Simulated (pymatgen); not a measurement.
# X-ray and neutron powder patterns of TiAg

TiAg in the tetragonal space group P4/nmm; a = 2.904 Å and c = 8.133 Å (computed by DFT). Both patterns were computed from this one structure by kinematic theory, for X-rays of 0.5 Å and neutrons of 1.5402 Å (nuclear scattering alone). The axis Q = 4π sin θ/λ doesn’t depend on the wavelength, so lines of the same planes stand at the same place.

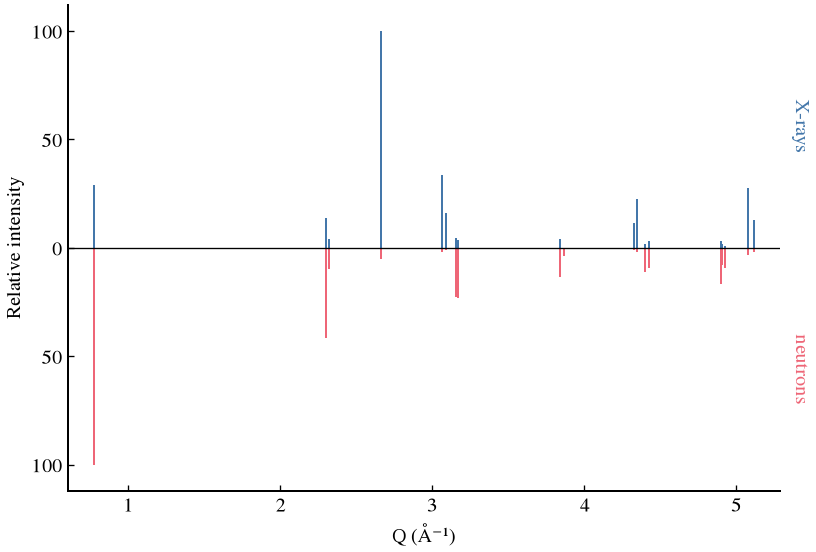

In the range that both cover, (102) (d = 2.363 Å) is the strongest line with X-rays and (001) (d = 8.133 Å) with neutrons. (001) goes from 29 % with X-rays to 100 % with neutrons. (102) goes from 100 % with X-rays to 5 % with neutrons. X-rays scatter from electrons, so Ag with 47 of them outweighs Ti with 22, and the atoms' scattering falls off towards high Q. Neutrons scatter from nuclei, without such a fall-off, and with scattering lengths that have nothing to do with the number of electrons: 5.9 fm for Ag and −3.4 fm for Ti. The negative sign of Ti means a phase opposite to that of the other nuclei. The X-ray pattern was computed with the atoms at rest, the neutron pattern with B factors of 0.9 to 1.5 Å². Both patterns are scaled to their strongest line in the range shown; lines under about 0.5 % are missing. Whether TiAg takes this structure at room conditions isn't tested here.

Measured cost of the runs behind these results (pymatgen, TiAg), all on 1 thread of Arm Neoverse V2, shared host:

| run | wall time |
| --- | --- |
| X-ray powder pattern | 1.2 s |
| neutron powder pattern | 1.3 s |
